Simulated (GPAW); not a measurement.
# Core-hole calculation of the Se K edge in MnSe (F-43m)

What does one-electron theory with a core hole give for the Se K edge of MnSe (F-43m)?

Main program and level: GPAW 26.7.0; X-ray absorption from dipole matrix elements to empty bands, plane-wave PAW LDA.

The database entry behind the starting cell is an old determination (1938), so it need not match the best structure at ambient conditions.

### Step 1. Starting point

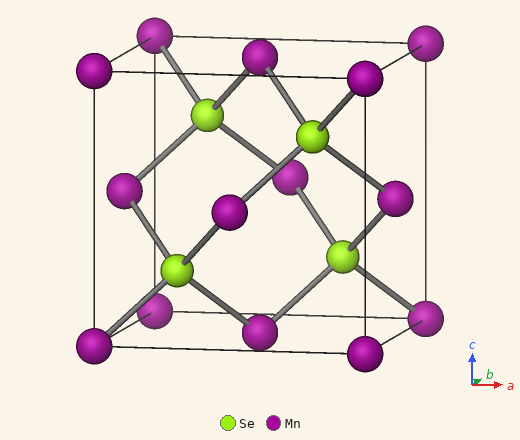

The starting structure, seen slightly off an axis (selenium green, manganese purple). This picture shows the conventional cell, with its axes. Bonds to atoms that aren't drawn are left out. Some periodic images of atoms are drawn too.

Coordinates:

```cif
data_structure
_symmetry_space_group_name_H-M 'F-43m'
_symmetry_Int_Tables_number 216
_cell_length_a 5.8200
_cell_length_b 5.8200
_cell_length_c 5.8200
_cell_angle_alpha 90.000
_cell_angle_beta 90.000
_cell_angle_gamma 90.000
_cell_volume 197.14
loop_
_atom_site_label
_atom_site_type_symbol
_atom_site_symmetry_multiplicity
_atom_site_Wyckoff_symbol
_atom_site_fract_x
_atom_site_fract_y
_atom_site_fract_z
_atom_site_occupancy
Se1 Se 4 c 0.25000 0.25000 0.25000 1
Mn1 Mn 4 a 0.00000 0.00000 0.00000 1
```

### Step 2. Ground state of the crystal

The ground state comes first: it tells whether the system has a gap, which decides how the excited electron is treated.

scf.py reads:

```python
import numpy as np
from ase import Atoms
from ase.parallel import parprint, paropen
from gpaw import GPAW, PW, FermiDirac, Mixer, MixerDif, setup_paths
from gpaw.test import gen
setup_paths.insert(0, '.')
gen('Se', name='nch1s', xcname='LDA', corehole=(1, 0, 0), write_xml=True)
from gpaw.mpi import world
world.barrier()

atoms = Atoms('SeMn',
    cell=[[0, 2.91, 2.91],
     [2.91, 0, 2.91],
     [2.91, 2.91, 0]],
    scaled_positions=[[0.75, 0.75, 0.75],
     [0, 0, 0]],
    magmoms=[0.0, 4.0],
    pbc=True)
atoms.calc = calc = GPAW(legacy_gpaw=True, mode=PW(430), xc='LDA', setups={0: 'nch1s'},
    kpts={'size': (7, 7, 7), 'gamma': True}, occupations=FermiDirac(0.05),
    charge=0, mixer=MixerDif(0.05, 8, 50), maxiter=150,
    convergence={'density': 0.0001}, txt='scf.txt')
energy = atoms.get_potential_energy() + calc.get_reference_energy()
ef = calc.get_fermi_level()
out = dict(energy=energy, fermi=ef, forces=atoms.get_forces().tolist(), magmoms=atoms.get_magnetic_moments().tolist())
parprint(f'all-electron energy {energy:.4f} eV, Fermi level {ef:.4f} eV')
ev = np.array([[calc.get_eigenvalues(k, s) for k in range(len(calc.get_ibz_k_points()))] for s in range(calc.get_number_of_spins())])
out['homo'], out['lumo'], out['counts'] = ev[ev < ef].max(), ev[ev > ef].min(), sorted(set((ev < ef).sum((0, 2)).tolist()))
out['filled'] = (ev[:, 0] < ef).sum(1).tolist()
import json
with paropen('out.json', 'w') as f:
    json.dump(out, f)
```

Launch:

```sh
OMP_NUM_THREADS=1 mpirun -n 4 gpaw python scf.py
```

Numbers of over 12 decimals in the logs are rounded to 6 here.

Log:

```text
Input parameters:
  convergence: {density: 0.0001}
  kpts: {gamma: True,
         size: (7, 7, 7)}
  maxiter: 150
  mixer: {backend: pulay,
          beta: 0.05,
          method: difference,
          nmaxold: 8,
          weight: 50}
  mode: {ecut: 430.0,
         name: pw}
  occupations: {fixmagmom: False,
                name: fermi-dirac,
                width: 0.05}
  setups: {0: nch1s}

Initialize ...

[... PAW data sets ...]

Reference energy: -97472.645609  # eV

Spin-polarized calculation.
Initial magnetic moment: 4.000000

[... convergence settings ...]
Symmetries present (total): 24
  [... symmetry matrices ...]

343 k-points: 7 x 7 x 7 Monkhorst-Pack grid
20 k-points in the irreducible part of the Brillouin zone
       k-points in crystal coordinates                weights
   0:     0.00000000    0.00000000    0.00000000          1/343
   1:     0.14285714    0.14285714    0.00000000          6/343
   2:     0.14285714    0.14285714    0.14285714          8/343
   3:     0.28571429    0.14285714    0.14285714         12/343
   4:     0.28571429    0.28571429    0.00000000          6/343
   5:     0.28571429    0.28571429    0.14285714         24/343
   6:     0.28571429    0.28571429    0.28571429          8/343
   7:     0.42857143   -0.28571429   -0.28571429         12/343
   8:     0.42857143    0.28571429   -0.42857143         48/343
   9:     0.42857143    0.28571429   -0.28571429         24/343
          ...
  19:     0.42857143    0.42857143    0.42857143          8/343

Wave functions: Plane wave expansion
  Cutoff energy: 430.000 eV
  Number of coefficients (min, max): 965, 1006
  Pulay-stress correction: 0.000000 eV/Ang^3 (de/decut=0.000000)
  Using FFTW library
  Wavefunction extrapolation:
    Improved wavefunction reuse through dual PAW basis

Occupation numbers: Fermi-Dirac:
  width: 0.0500  # eV

Eigensolver
   Davidson(niter=2)

Densities:
  Coarse grid: 20*20*20 grid
  Fine grid: 40*40*40 grid
  Total Charge: 0.000000

Density mixing:
  Method: difference
  Backend: pulay
  Linear mixing parameter: 0.05
  old densities: 8
  Width of damping distribution: 1.1
  Damping of long wavelength oscillations: 50

[... Hamiltonian set-up ...]
Number of atoms: 2
Number of atomic orbitals: 17
Number of bands in calculation: 17
Number of valence electrons: 21
Bands to converge: occupied

... initialized

Initializing position-dependent things.

Density initialized from atomic densities
Creating initial wave functions:
  17 bands from LCAO basis set

                     Se

       Mn

Atomic positions and initial magnetic moments

Positions:
   0 Se     4.365000    4.365000    4.365000    ( 0.0000,  0.0000,  0.0000)
   1 Mn     0.000000    0.000000    0.000000    ( 0.0000,  0.0000,  4.0000)

Unit cell:
           periodic     x           y           z      points  spacing
  1. axis:    yes    0.000000    2.910000    2.910000    20     0.1680
  2. axis:    yes    2.910000    0.000000    2.910000    20     0.1680
  3. axis:    yes    2.910000    2.910000    0.000000    20     0.1680

  Lengths:   4.115361   4.115361   4.115361
  Angles:   60.000000  60.000000  60.000000

Effective grid spacing dv^(1/3) = 0.1833

iter:   1   -14.845939                   +4.0037
iter:   2   -14.883456   -0.79  -1.39    +4.3935
iter:   3   -14.809523   -1.55  -1.39    +4.8428
iter:   4   -14.797954   -2.04  -1.50    +4.8100
iter:   5   -14.809640   -3.25  -1.81    +4.8335
iter:   6   -14.793398   -2.10  -1.77    +4.7413
iter:   7   -14.795689   -3.23  -1.87    +4.7271
iter:   8   -14.789010c  -2.22  -1.86    +4.7240
iter:   9   -14.769987   -2.68  -2.22    +4.7289
iter:  10   -14.768991   -4.64  -2.89    +4.7431
iter:  11   -14.769119c  -5.17  -3.21    +4.7536
iter:  12   -14.769092c  -4.59  -3.37    +4.7530
iter:  13   -14.769137c  -5.69  -3.48    +4.7548
iter:  14   -14.769083c  -5.31  -3.31    +4.7759
iter:  15   -14.769059c  -6.19  -3.67    +4.7609
iter:  16   -14.769053c  -7.12  -4.21c   +4.7582
iter:  17   -14.769053c  -8.10c -4.16c   +4.7583

Converged after 17 iterations.

Dipole moment: (3.452214, 3.452214, 3.452214) |e|*Ang

Total magnetic moment: (0.000000, 0.000000, 4.758308)
Local magnetic moments:
   0 Se ( 0.000000,  0.000000,  0.052042)
   1 Mn ( 0.000000,  0.000000,  4.096198)

Energy contributions relative to reference atoms: (reference = -97472.645609)

Kinetic:        +16.688458
Potential:      -14.691422
External:        +0.000000
XC:             -16.838604
Entropy (-ST):   -0.011337
Local:           +0.078182
SIC:             +0.000000
--------------------------
Free energy:    -14.774722
Extrapolated:   -14.769053

Spin contamination: 0.000000 electrons
Showing only first 2 kpts
                      Up                     Down
 Kpt  Band  Eigenvalues  Occupancy  Eigenvalues  Occupancy
  0     8      1.45918    1.00000      5.04705    0.00000
  0     9      1.45918    1.00000      5.04705    0.00000
  0    10      4.97390    0.00001      5.84555    0.00000
  0    11      4.97390    0.00001      7.39877    0.00000

  1     8      1.39779    1.00000      4.88094    0.00005
  1     9      1.49080    1.00000      5.10745    0.00000
  1    10      3.87048    0.99997      6.34320    0.00000
  1    11      4.41637    0.37325      6.90977    0.00000

Fermi level: 4.39045

No gap
No difference between direct/indirect transitions

Forces in eV/Ang:
  0 Se    0.00000   -0.00000   -0.00000
  1 Mn    0.00000    0.00000    0.00000
Scalar-relativistic atomic LDA calculation for Se (Selenium, Z=34)
Core hole in 1s state (1s occupation: 2.0)
600 radial gridpoints.
|------------------------------------------------|
|------------------------------------------------|
[... the atom generator's iteration count ...]

Energy contributions:
-------------------------
Kinetic:    +2473.673807
XC:           -84.568572
Potential:  -4815.191637
-------------------------
Total:      -2426.086403

state      eigenvalue         ekin         rmax
-----------------------------------------------
1s^2.0 :  -458.454063   585.610500        0.029
2s^2.0 :   -58.944272   113.958427        0.165
2p^6.0 :   -51.926385   111.024402        0.132
3s^2.0 :    -7.811225    26.858720        0.503
3p^6.0 :    -5.612216    24.321149        0.500
3d^10.0:    -1.962010    19.216000        0.451
4s^2.0 :    -0.642093     3.714776        1.502
4p^4.0 :    -0.244602     2.288913        1.798
-----------------------------------------------
(units: Bohr and Hartree)

Generating PAW setup
Kinetic energy of the core from tauc = 2487.595922257786
Cutoffs:
rc(s)=1.600
rc(p)=1.900
rc(d)=1.600
rc(vbar)=1.440
rc(comp)=1.600
rc(nct)=1.900

Kinetic energy of the core states: 2457.088603
Charge: 0.0
Core electrons: 28.0
Valence electrons: 6.0
Pseudo-core charge: 1.089569
Shape function alpha=3.906
Pseudo-electron charge 7.390631
state    eigenvalue         norm
--------------------------------
4s(2) :    -0.642093     1.095786
*s    :     0.357907
4p(4) :    -0.244602     1.027373
*p    :     0.755398
*d    :     0.000000
--------------------------------

Diagonalizing with gridspacing h=0.050

state   all-electron     PAW
-------------------------------
4s:      -0.642093    -0.642657
4p:      -0.244602    -0.244988
*d:                    0.040490
*f:                    0.073581
-------------------------------
all-electron energy -97487.4147 eV, Fermi level 4.3905 eV
```

Elapsed: 11 s, on 4 MPI ranks of Intel Xeon Platinum 8375C at 2.90GHz (Ice Lake), shared host; peak memory 0.2 GiB; 42 s of CPU time.

The mesh shows no gap, so the system is treated as a metal and the core electron is put at the Fermi level (neutral cell).

Site moments (μB): 0.05, 4.10.

### Step 3. Spectrum without a core hole, 

This cheap baseline ignores the attraction of the hole: it shows the absorber's empty states as they are in the ground state. The data set with a hole of occupation 0 only carries the core orbital.

xas.py reads:

```python
import numpy as np
from ase import Atoms
from ase.parallel import parprint, paropen
from gpaw import GPAW, PW, FermiDirac, Mixer, MixerDif, setup_paths
from gpaw.test import gen
setup_paths.insert(0, '.')
gen('Se', name='nch1s', xcname='LDA', corehole=(1, 0, 0), write_xml=True)
from gpaw.mpi import world
world.barrier()

atoms = Atoms('SeMn',
    cell=[[0, 2.91, 2.91],
     [2.91, 0, 2.91],
     [2.91, 2.91, 0]],
    scaled_positions=[[0.75, 0.75, 0.75],
     [0, 0, 0]],
    magmoms=[0.0, 4.0],
    pbc=True)
atoms.calc = calc = GPAW(legacy_gpaw=True, mode=PW(430), xc='LDA', setups={0: 'nch1s'},
    kpts={'size': (10, 10, 10), 'gamma': True}, occupations=FermiDirac(0.1),
    charge=0, mixer=MixerDif(0.05, 8, 50), maxiter=150,
    convergence={'density': 0.0001}, txt='scf.txt')
energy = atoms.get_potential_energy() + calc.get_reference_energy()
ef = calc.get_fermi_level()
out = dict(energy=energy, fermi=ef, forces=atoms.get_forces().tolist(), magmoms=atoms.get_magnetic_moments().tolist())
parprint(f'all-electron energy {energy:.4f} eV, Fermi level {ef:.4f} eV')
ev = np.array([[calc.get_eigenvalues(k, s) for k in range(len(calc.get_ibz_k_points()))] for s in range(calc.get_number_of_spins())])
out['homo'], out['lumo'], out['counts'] = ev[ev < ef].max(), ev[ev > ef].min(), sorted(set((ev < ef).sum((0, 2)).tolist()))
out['filled'] = (ev[:, 0] < ef).sum(1).tolist()

from ase.units import Ha
from gpaw.xas import dipole_matrix_elements
nb = int(calc.get_number_of_electrons() / 2) + 38
top = nb
nscf = calc.fixed_density(kpts={'size': (5, 5, 5), 'gamma': True},
    convergence={'eigenstates': 1.0}, txt='nscf.txt')
nscf.diagonalize_full_hamiltonian(nbands=nb)
cell = atoms.cell.array
ops = [cell.T @ U.T @ np.linalg.inv(cell.T) for U in nscf.wfs.kd.symmetry.op_scc]
E = np.arange(-25, 34, 0.1)
fwhm = np.interp(E, [4, 25], [2.33, 3.5])
Y, X, zero, highest = 0, 0, 1e9, 1e9
for spin in range(nscf.get_number_of_spins()):
    wfs = nscf.wfs
    A = dipole_matrix_elements(wfs.setups[0])
    eps = np.zeros((wfs.kd.nibzkpts, nb))
    d = np.zeros((3, A.shape[1], wfs.kd.nibzkpts, nb), complex)
    for kpt in wfs.kpt_u:
        if kpt.s == spin and 0 in kpt.P_ani:
            eps[kpt.k] = kpt.eps_n * Ha
            d[:, :, kpt.k] = (kpt.weight * wfs.nspins / 2) ** 0.5 * np.inner(A, kpt.P_ani[0])
    world.sum(eps)
    world.sum(d)
    T = np.einsum('amkn,bmkn->abkn', d, d.conj()).real
    T = sum(np.einsum('ai,ijkn,bj->abkn', R, T, R) for R in ops) / len(ops)
    empty = eps > ef
    zero, highest = min(zero, eps[empty].min()), min(highest, eps[:, top - 1].min())
    lines = [(eps, T, empty)] if spin == 0 else lines + [(eps, T, empty)]
for eps, T, empty in lines:
    f = np.einsum('aakn->akn', T).reshape(3, -1)
    x = eps.ravel() - zero
    w = np.interp(x, E, fwhm) / 2.35482
    g = np.exp(-0.5 * ((E[:, None] - x) / w) ** 2) / (w * (2 * np.pi) ** 0.5)
    Y = Y + (f * empty.ravel()) @ g.T
    X = X + (f * ~empty.ravel()) @ g.T
out.update(E=E.round(2).tolist(), xas=Y.tolist(), xes=X.tolist(), zero=zero, valid=highest - zero, nk=len(eps), nb=nb)
for i in range(0, len(E), 10):
    parprint(f'{E[i]:7.2f}', *(f'{v:10.3e}' for v in Y[:, i]))
import json
with paropen('out.json', 'w') as f:
    json.dump(out, f)
```

Launch:

```sh
OMP_NUM_THREADS=1 mpirun -n 4 gpaw python xas.py
```

Log:

```text
Input parameters:
  convergence: {density: 0.0001}
  kpts: {gamma: True,
         size: (10, 10, 10)}
  maxiter: 150
  mixer: {backend: pulay,
          beta: 0.05,
          method: difference,
          nmaxold: 8,
          weight: 50}
  mode: {ecut: 430.0,
         name: pw}
  occupations: {fixmagmom: False,
                name: fermi-dirac,
                width: 0.1}
  setups: {0: nch1s}

Initialize ...

[...]
SIC:             +0.000000
--------------------------
Free energy:    -14.950943
Extrapolated:   -14.930222

Spin contamination: 0.000000 electrons
Showing only first 2 kpts
                      Up                     Down
 Kpt  Band  Eigenvalues  Occupancy  Eigenvalues  Occupancy
[...]
1    10      3.51580    0.99981      6.41602    0.00000
  1    11      4.02054    0.97193      6.57161    0.00000

Fermi level: 4.37500

No gap
No difference between direct/indirect transitions
[key lines of the parts left out:]
Converged after 4 iterations.
Dipole moment: (3.455260, 3.455260, 3.455260) |e|*Ang
```

It took 27 s on 4 MPI ranks; peak memory 0.21 GiB.

The run ended with an error.

The program stopped, so this step gives no result.

### Step 4. Supercell without a hole, the energy reference

The photon energy needs a difference of total energies, so the cell and mesh of the coming hole run are first run without a hole.

Changes to scf.py since step 2:

```diff
@@ -10,12 +10,22 @@
 
-atoms = Atoms('SeMn',
-    cell=[[0, 2.91, 2.91],
-     [2.91, 0, 2.91],
-     [2.91, 2.91, 0]],
-    scaled_positions=[[0.75, 0.75, 0.75],
-     [0, 0, 0]],
-    magmoms=[0.0, 4.0],
+atoms = Atoms('Se6Mn6',
+    cell=[[2.91, 5.82, 2.91],
+     [5.82, -2.91, -2.91],
+     [-2.91, 5.82, -2.91]],
+    scaled_positions=[[0.125, 0, 0.625],
+     [0.625, 0.33333333, 0.79166667],
+     [0.125, 0.66666667, 0.95833333],
+     [0.125, 0.33333333, 0.29166667],
+     [0.625, 0.66666667, 0.45833333],
+     [0.625, 0, 0.125],
+     [0, 0, 0],
+     [0.5, 0.33333333, 0.16666667],
+     [0, 0.66666667, 0.33333333],
+     [0, 0.33333333, 0.66666667],
+     [0.5, 0.66666667, 0.83333333],
+     [0.5, 0, 0.5]],
+    magmoms=[0.0, 0.0, 0.0, 0.0, 0.0, 0.0, 4.0, 4.0, 4.0, 4.0, 4.0, 4.0],
     pbc=True)
 atoms.calc = calc = GPAW(legacy_gpaw=True, mode=PW(430), xc='LDA', setups={0: 'nch1s'},
-    kpts={'size': (7, 7, 7), 'gamma': True}, occupations=FermiDirac(0.05),
+    kpts={'size': (3, 3, 3), 'gamma': True}, occupations=FermiDirac(0.1),
     charge=0, mixer=MixerDif(0.05, 8, 50), maxiter=150,
```

Launch:

```sh
OMP_NUM_THREADS=1 mpirun -n 4 gpaw python scf.py
```

Log:

```text
Input parameters:
  convergence: {density: 0.0001}
  kpts: {gamma: True,
         size: (3, 3, 3)}
  maxiter: 150
  mixer: {backend: pulay,
          beta: 0.05,
          method: difference,
          nmaxold: 8,
          weight: 50}
  mode: {ecut: 430.0,
         name: pw}
  occupations: {fixmagmom: False,
                name: fermi-dirac,
                width: 0.1}
  setups: {0: nch1s}

Initialize ...

[...]
4s(2) :    -0.642093     1.095786
*s    :     0.357907
4p(4) :    -0.244602     1.027373
*p    :     0.755398
*d    :     0.000000
--------------------------------

Diagonalizing with gridspacing h=0.050

state   all-electron     PAW
-------------------------------
4s:      -0.642093    -0.642657
4p:      -0.244602    -0.244988
*d:                    0.040490
*f:                    0.073581
-------------------------------
all-electron energy -584924.4599 eV, Fermi level 4.3681 eV
[key lines of the parts left out:]
Converged after 29 iterations.
Dipole moment: (-8.529543, -3.651755, -8.529543) |e|*Ang
Free energy:    -88.714116
Fermi level: 4.36806
```

The job ended after 4.2 min (4 MPI ranks; peak memory 0.36 GiB; 17 min of CPU time).

Reference energy: -584924.460 eV with the cores included.

(Part 1 of 2 ends here.)

[Banner, clock and machine lines of the logs are left out without a mark of their own.]

[Logs are printed without paths, hosts, clocks, repeated set-up lines and the standing remarks that a program may print on its own settings, such as how far it seeks lower states.]

[Hosts, paths, dates, database ids (printed as entryN), source tags and the programs' standing remarks are cut or masked in the printed files.]

[Lists of maxima count a maximum above −3 eV only where it reaches 4 % of the highest in the window and stands out from its surroundings by 2 % of it (1.5 % where it reaches 55 %); shoulders and weaker maxima are passed over, and of the rest the first, up to two pre-edge ones and the few strongest are named.]
